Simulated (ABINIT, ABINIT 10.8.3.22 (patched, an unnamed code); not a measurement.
**Converging GW for H (Cmce) in ABINIT**

Wanted: a converged G0W0 gap of H (Cmce), or an estimate of the limit.

Method: PBEsol and many-body steps on it, plane waves, in ABINIT 10.8.3.22 (patched build).

## Step 1: The structure

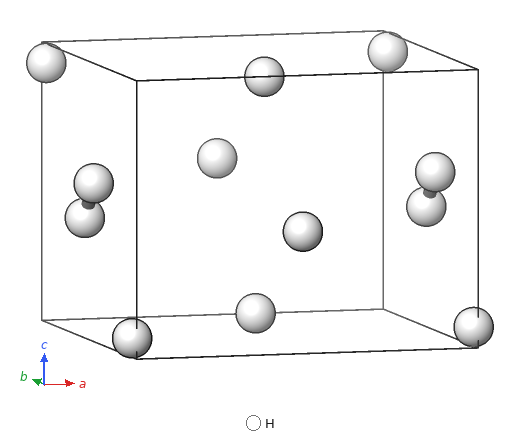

The starting structure, seen slightly off an axis (hydrogen white). This picture shows the conventional cell, with its axes. Bonds to atoms that aren't drawn are left out. Some periodic images of atoms are drawn too.

The cell and positions are those that the Materials Project relaxed with its own functionals (PBE, PBE+U or r2SCAN), kept fixed.

## Step 2: Empty states on the mesh, 4×4×2 mesh, 100 bands

This step: ABINIT 10.8.3.22 (patched build); DFT, PBEsol, plane waves, norm-conserving pseudopotentials.

The sums over transitions need many empty states on a uniform mesh; this step solves for them.

Contents of run.abi:

```
acell 3*1.0 Angstrom
rprim 
  2.623481379900 -2.566904816800 0.000000000000
  2.623481379900 2.566904816800 0.000000000000
  0.000000000000 0.000000000000 4.141818000000
ntypat 1
znucl 1
natom 4
typat 1 1 1 1
xred 
  0.953295630000 0.046704370000 0.068508890000
  0.453295630000 0.546704370000 0.431491110000
  0.546704370000 0.453295630000 0.568508890000
  0.046704370000 0.953295630000 0.931491110000
pp_dirpath "pseudos"
pseudos "H.upf"
ecut 32
ngkpt 4 4 2
nshiftk 1
shiftk 0 0 0
kptopt 1
chksymbreak 0
iscf -2
irdden 1
istwfk *1
nband 100
nbdbuf 8
tolwfr 1e-09
nstep 60
prtvol 0
indata_prefix "in"
outdata_prefix "out"
tmpdata_prefix "tmp"
```

Run with:

```
abinit run.abi > log
```

Numbers of over 12 decimals in the logs are rounded to 6 here.

Output:

```text
.Version 10.8.3.22 of ABINIT. v10.8.2 released Aug 2026.

 Symmetries : space group Cm c a (# 64); Bravais oC (1-face-center ortho.)
[... echo of the input left out ...]
== DATASET  1 ==================================================================
-   mpi_nproc: 1, omp_nthreads: -1 (-1 if OMP is not activated)

--- !DatasetInfo
iteration_state: {dtset: 1, }
dimensions: {natom: 4, nkpt: 14, mband: 100, nsppol: 1, nspinor: 1, nspden: 1, mpw: 3296, }
cutoff_energies: {ecut:  32.0, pawecutdg:  -1.0, }
[...]
2.30167    2.64961    2.67612    2.69557    2.72770    2.73142    2.75282    2.75976
   2.76439    2.76479    2.76503    2.93181    2.94303    2.97151    2.97408    3.01650
   3.03267    3.03570    3.04147    3.08274
 prteigrs : prtvol=0 or 1, do not print more k-points.

== END DATASET(S) ==============================================================
================================================================================

 -outvars: echo values of variables after computation  --------
            nband         100
             nkpt          14
          spgroup          64
 [... the other variables as echoed above ...]

 Calculation completed.
```

Run time: 75 s. Hardware: 1 MPI rank of Intel Xeon Platinum 8375C at 2.90GHz (Ice Lake), shared host; peak memory 0.13 GiB.

Numbers from this step:

```
gap                                                           : 9.148 eV
k of the valence top                                          : 0, 0, 0
k of the conduction bottom                                    : 0.5, 0, 0.5
least direct gap                                              : 9.771 eV
k points computed                                             : 14
lowest point of the top converged band, above the valence top : 80.5990 eV
```

On this mesh the gap is 9.148 eV.

The density comes from a self-consistent run that is not shown.

## Step 3: Screening, 4×4×2 mesh, 13 bands, screening to 62.6 eV

The RPA dielectric matrix is built and inverted for each q.

This step: RPA screening on PBEsol, plane waves, norm-conserving pseudopotentials.

Changes to run.abi since step 2:

```diff
@@ -22,10 +22,11 @@
 chksymbreak 0
-iscf -2
-irdden 1
 istwfk *1
-nband 100
-nbdbuf 8
-tolwfr 1e-09
-nstep 60
-prtvol 0
+occopt 1
+irdwfk 1
+optdriver 3
+nband 13
+ecuteps 2.3
+inclvkb 2
+awtr 1
+symchi 1
 indata_prefix "in"
```

Run with:

```
abinit run.abi > log
```

Output:

```text
.Version 10.8.3.22 of ABINIT. v10.8.2 released Aug 2026.

 Symmetries : space group Cm c a (# 64); Bravais oC (1-face-center ortho.)
[... echo of the input left out ...]
== DATASET  1 ==================================================================
-   mpi_nproc: 1, omp_nthreads: -1 (-1 if OMP is not activated)

--- !DatasetInfo
iteration_state: {dtset: 1, }
dimensions: {natom: 4, nkpt: 14, mband: 13, nsppol: 1, nspinor: 1, nspden: 1, mpw: 3296, }
cutoff_energies: {ecut:  32.0, pawecutdg:  -1.0, }
electrons: {nelect:   4.00000000E+00, charge:   0.00000000E+00, occopt:   1.00000000E+00, tsmear:   1.00000000E-02, }

 SCREENING: Calculation of the susceptibility and dielectric matrices

 Based on a program developped by R.W. Godby, V. Olevano, G. Onida, and L. Reining.
 Incorporated in ABINIT by V. Olevano, G.-M. Rignanese, and M. Torrent.
.Using double precision arithmetic ; gwpc =  8

[... cell and pseudopotentials left out ...]
--------------------------------------------------------------------------------

 ==== K-mesh for the wavefunctions ====
 Number of points in the irreducible wedge :    14
[... list of points left out ...]
 Together with  8 symmetry operations and time-reversal symmetry
 yields    32 points in the full Brillouin Zone.

 ==== Q-mesh for the screening function ====
 Number of points in the irreducible wedge :    14
[... list of points left out ...]
 Together with  8 symmetry operations and time-reversal symmetry
 yields    32 points in the full Brillouin Zone.

 setmesh: FFT mesh size selected  =    30x   30x   30
          total number of points  =        27000

 vcoul_init : cutoff-mode = AUXILIARY_FUNCTION
 q-points for optical limit:   1
     1)      0.000010    0.000020    0.000030

- screening: taking advantage of time-reversal symmetry
- Maximum band index for partially occupied states nbvw = 2
- Remaining bands to be divided among processors   nbcw = 11
- Number of bands treated by each node ~11

 Number of electrons calculated from density =    4.0000; Expected =    4.0000
 average of density, n =  0.010626
 r_s =    2.8218
 omega_plasma =    9.9434 [eV]

 calculating chi0 at frequencies [eV] :
  1    0.000000E+00    0.000000E+00
  2    0.000000E+00    9.943354E+00

--------------------------------------------------------------------------------
  q-point number  1        q = ( 0.000000, 0.000000, 0.000000) [r.l.u.]
--------------------------------------------------------------------------------
[... chi0 elements left out ...]
 For q-point:  0.000010 0.000020 0.000030
  dielectric constant =   1.3827
  dielectric constant without local fields =   1.4892

  Average fulfillment of the sum rule on Im[epsilon] for q-point    1 :     42.13  [%]
[... wings left out ...]
  q-point number  2        q = ( 0.250000, 0.000000, 0.000000) [r.l.u.]
--------------------------------------------------------------------------------
[... chi0 elements left out ...]
  Average fulfillment of the sum rule on Im[epsilon] for q-point    2 :     68.57  [%]

 [... 12 further q-points ...]
```

Elapsed: 3.4 s, on 1 MPI rank; peak memory 0.14 GiB.

Numbers from this step:

```yaml
eps_infinity_with_local_fields_on_this_mesh_along_the_program_s_q_direction: 1.383
the_same_without_local_fields: 1.489
plasma_frequency: 9.943 eV
plane_waves_in_the_screening_matrix: 65
```

Local fields lower ε∞ by 7 %. On a Γ-centred mesh this coarse the value itself is usually too large, while a short band sum pulls it down.

## Step 4: 13 bands, 62.6 eV

The self-energy is evaluated for the states that the input lists, and the levels follow from it, in one-shot runs by the linearised quasiparticle equation.

This step: G0W0 on PBEsol, plane waves, norm-conserving pseudopotentials.

Changes to run.abi since step 3:

```diff
@@ -25,8 +25,17 @@
 irdwfk 1
-optdriver 3
+optdriver 4
 nband 13
+gwcalctyp 0
+ecutsigx 32
+symsigma 1
+nkptgw 2
+kptgw 
+  0.0000000000 0.0000000000 0.0000000000
+  0.5000000000 0.0000000000 0.5000000000
+bdgw 
+  1 4
+  1 4
 ecuteps 2.3
-inclvkb 2
-awtr 1
-symchi 1
+irdscr 1
+ppmodel 1
 indata_prefix "in"
```

Run with:

```
abinit run.abi > log
```

Output:

```text
.Version 10.8.3.22 of ABINIT. v10.8.2 released Aug 2026.

 Symmetries : space group Cm c a (# 64); Bravais oC (1-face-center ortho.)
[... echo of the input left out ...]
== DATASET  1 ==================================================================
-   mpi_nproc: 1, omp_nthreads: -1 (-1 if OMP is not activated)

--- !DatasetInfo
iteration_state: {dtset: 1, }
dimensions: {natom: 4, nkpt: 14, mband: 13, nsppol: 1, nspinor: 1, nspden: 1, mpw: 3296, }
cutoff_energies: {ecut:  32.0, pawecutdg:  -1.0, }
electrons: {nelect:   4.00000000E+00, charge:   0.00000000E+00, occopt:   1.00000000E+00, tsmear:   1.00000000E-02, }

 SIGMA: Calculation of the GW corrections

 Based on a program developped by R.W. Godby, V. Olevano, G. Onida, and L. Reining.
 Incorporated in ABINIT by V. Olevano, G.-M. Rignanese, and M. Torrent.
.Using double precision arithmetic ; gwpc =  8

[... cell and pseudopotentials left out ...]
--------------------------------------------------------------------------------

 ==== K-mesh for the wavefunctions ====
 Number of points in the irreducible wedge :    14
[... list of points left out ...]
 Together with  8 symmetry operations and time-reversal symmetry
 yields    32 points in the full Brillouin Zone.

 ==== Q-mesh for screening function ====
 Number of points in the irreducible wedge :    14
[... list of points left out ...]
 Together with  8 symmetry operations and time-reversal symmetry
 yields    32 points in the full Brillouin Zone.

 vcoul_init : cutoff-mode = AUXILIARY_FUNCTION
 q-points for optical limit:   1
     1)      0.000010    0.000020    0.000030
 setmesh: FFT mesh size selected  =    36x   36x   40
          total number of points  =        51840

 Number of electrons calculated from density =    4.0000; Expected =    4.0000
 average of density, n =  0.010626
 r_s =    2.8218
 omega_plasma =    9.9434 [eV]

 === KS Band Gaps ===
  >>>> For spin  1
   Minimum direct gap =   9.7715 [eV], located at k-point      :   0.5000  0.0000  0.5000
   Fundamental gap    =   9.1479 [eV], Top of valence bands at :   0.0000  0.0000  0.0000
                                       Bottom of conduction at :   0.5000  0.0000  0.5000
 SIGMA fundamental parameters:
 PLASMON POLE MODEL  1
 number of plane-waves for SigmaX                 3251
 number of plane-waves for SigmaC and W             65
 number of plane-waves for wavefunctions          3251
 number of bands                                    13
 number of independent spin polarizations            1
 number of spinorial components                      1
 number of k-points in IBZ                          14
 number of q-points in IBZ                          14
 number of symmetry operations                       8
 number of k-points in BZ                           32
 number of q-points in BZ                           32
 number of frequencies for dSigma/dE                 9
 frequency step for dSigma/dE [eV]                0.25
 number of omega for Sigma on real axis              0
 max omega for Sigma on real axis  [eV]           0.00
 zcut for avoiding poles [eV]                     0.10

 EPSILON^-1 parameters (SCR file):
 dimension of the eps^-1 matrix on file             65
 dimension of the eps^-1 matrix used                65
 number of plane-waves for wavefunctions          3251
 number of bands                                    13
 number of q-points in IBZ                          14
 number of frequencies                               2
 number of real frequencies                          1
 number of imag frequencies                          1

 matrix elements of self-energy operator (all in [eV])

 Perturbative Calculation

--- !SelfEnergy_ee
iteration_state: {dtset: 1, }
kpoint     : [   0.000,    0.000,    0.000, ]
spin       : 1
KS_gap     :   11.299
QP_gap     :   17.783
Delta_QP_KS:    6.484
data: !SigmaeeData |
     Band     E0 <VxcDFT>   SigX SigC(E0)      Z dSigC/dE  Sig(E)    E-E0       E
        1 -10.164 -10.554 -16.615   1.474   0.865  -0.155 -14.523  -3.969 -14.133
        2  -8.345 -12.528 -18.089   1.453   0.874  -0.144 -16.118  -3.590 -11.936
        3   2.953  -6.473  -2.230  -1.099   0.920  -0.087  -3.579   2.893   5.847
        4   4.260  -6.867  -3.237  -1.185   0.914  -0.094  -4.633   2.234   6.494

--- !SelfEnergy_ee
iteration_state: {dtset: 1, }
kpoint     : [   0.500,    0.000,    0.500, ]
spin       : 1
KS_gap     :    9.771
QP_gap     :   15.690
Delta_QP_KS:    5.919
data: !SigmaeeData |
     Band     E0 <VxcDFT>   SigX SigC(E0)      Z dSigC/dE  Sig(E)    E-E0       E
        1  -8.969 -11.881 -17.638   1.470   0.871  -0.148 -15.614  -3.733 -12.702
        2  -8.969 -11.881 -17.638   1.470   0.871  -0.148 -15.614  -3.733 -12.702
        3   0.802  -5.191  -1.695  -1.135   0.926  -0.080  -3.005   2.186   2.988
        4   0.802  -5.191  -1.695  -1.135   0.926  -0.080  -3.005   2.186   2.988

== END DATASET(S) ==============================================================
================================================================================

 -outvars: echo values of variables after computation  --------
           etotal      0.0000000000E+00
            nband          13
             nkpt          14
          spgroup          64
 [... the other variables as echoed above ...]

 Calculation completed.
```

Elapsed: 2 s, on 1 MPI rank; peak memory 0.15 GiB.

Numbers from this step:

```
G0W0 gap on the points computed              : 14.92 eV
starting gap on the mesh                     : 9.148 eV
k of the valence top                         : 0, 0, 0
k of the conduction bottom                   : 0.5, 0, 0.5
Z at the valence top                         : 0.874
Z at the conduction bottom                   : 0.926
least direct G0W0 gap on the computed points : 15.69 eV
```

The gap on the mesh goes from 9.15 eV to 14.92 eV, a correction of +5.78 eV.

## Step 5: Screening, 4×4×2 mesh, 38 bands, screening to 114.3 eV

This step: RPA screening on PBEsol, plane waves, norm-conserving pseudopotentials.

Changes to run.abi since step 4:

```diff
@@ -25,17 +25,8 @@
 irdwfk 1
-optdriver 4
-nband 13
-gwcalctyp 0
-ecutsigx 32
-symsigma 1
-nkptgw 2
-kptgw 
-  0.0000000000 0.0000000000 0.0000000000
-  0.5000000000 0.0000000000 0.5000000000
-bdgw 
-  1 4
-  1 4
-ecuteps 2.3
-irdscr 1
-ppmodel 1
+optdriver 3
+nband 38
+ecuteps 4.2
+inclvkb 2
+awtr 1
+symchi 1
 indata_prefix "in"
```

Run with:

```
abinit run.abi > log
```

Output:

```text
.Version 10.8.3.22 of ABINIT. v10.8.2 released Aug 2026.

 Symmetries : space group Cm c a (# 64); Bravais oC (1-face-center ortho.)
[... echo of the input left out ...]
== DATASET  1 ==================================================================
-   mpi_nproc: 1, omp_nthreads: -1 (-1 if OMP is not activated)

--- !DatasetInfo
iteration_state: {dtset: 1, }
dimensions: {natom: 4, nkpt: 14, mband: 38, nsppol: 1, nspinor: 1, nspden: 1, mpw: 3296, }
cutoff_energies: {ecut:  32.0, pawecutdg:  -1.0, }
electrons: {nelect:   4.00000000E+00, charge:   0.00000000E+00, occopt:   1.00000000E+00, tsmear:   1.00000000E-02, }

 SCREENING: Calculation of the susceptibility and dielectric matrices

 Based on a program developped by R.W. Godby, V. Olevano, G. Onida, and L. Reining.
 Incorporated in ABINIT by V. Olevano, G.-M. Rignanese, and M. Torrent.
.Using double precision arithmetic ; gwpc =  8

[... cell and pseudopotentials left out ...]
--------------------------------------------------------------------------------

 ==== K-mesh for the wavefunctions ====
 Number of points in the irreducible wedge :    14
[... list of points left out ...]
 Together with  8 symmetry operations and time-reversal symmetry
 yields    32 points in the full Brillouin Zone.

 ==== Q-mesh for the screening function ====
 Number of points in the irreducible wedge :    14
[... list of points left out ...]
 Together with  8 symmetry operations and time-reversal symmetry
 yields    32 points in the full Brillouin Zone.

 setmesh: FFT mesh size selected  =    30x   30x   30
          total number of points  =        27000

 vcoul_init : cutoff-mode = AUXILIARY_FUNCTION
 q-points for optical limit:   1
     1)      0.000010    0.000020    0.000030

- screening: taking advantage of time-reversal symmetry
- Maximum band index for partially occupied states nbvw = 2
- Remaining bands to be divided among processors   nbcw = 36
- Number of bands treated by each node ~36

 Number of electrons calculated from density =    4.0000; Expected =    4.0000
 average of density, n =  0.010626
 r_s =    2.8218
 omega_plasma =    9.9434 [eV]

 calculating chi0 at frequencies [eV] :
  1    0.000000E+00    0.000000E+00
  2    0.000000E+00    9.943354E+00

--------------------------------------------------------------------------------
  q-point number  1        q = ( 0.000000, 0.000000, 0.000000) [r.l.u.]
--------------------------------------------------------------------------------
[... chi0 elements left out ...]
 For q-point:  0.000010 0.000020 0.000030
  dielectric constant =   1.3815
  dielectric constant without local fields =   1.5012

  Average fulfillment of the sum rule on Im[epsilon] for q-point    1 :     74.68  [%]
[... wings left out ...]
  q-point number  2        q = ( 0.250000, 0.000000, 0.000000) [r.l.u.]
--------------------------------------------------------------------------------
[... chi0 elements left out ...]
  Average fulfillment of the sum rule on Im[epsilon] for q-point    2 :     88.05  [%]

 [... 12 further q-points ...]
```

The job ended after 10 s (1 MPI rank; peak memory 0.3 GiB).

This step gave:

| Quantity | Value |
| --- | --- |
| ε∞ with local fields, on this mesh, along the program's q direction | 1.381 |
| the same without local fields | 1.501 |
| plasma frequency | 9.943 eV |
| plane waves in the screening matrix | 155 |

(Continued in part 2 of 2.)

[Paths, hosts, dates, memory and timing lines, banners, echoed tables and standing remarks are left out of the program output.]

[Logs are printed without paths, hosts, clocks, repeated set-up lines and the standing remarks that a program may print on its own settings, such as how far it seeks lower states.]

[Runs of the session that timed out or met a known fault of the program may be left out.]

[Hosts, paths, dates, database ids (printed as entryN), source tags and the programs' standing remarks are cut or masked in the printed files.]

[G0W0 gaps are taken among the corrected bands and points alone; a level outside them can change the order at an edge.]

[Where the unnamed code stands beside ABINIT at settings called matched, ABINIT's density can come from a denser mesh and the files from another edition; pairs whose starting gaps differed by over 0.03 eV were left out, so agreement reads better than it is.]
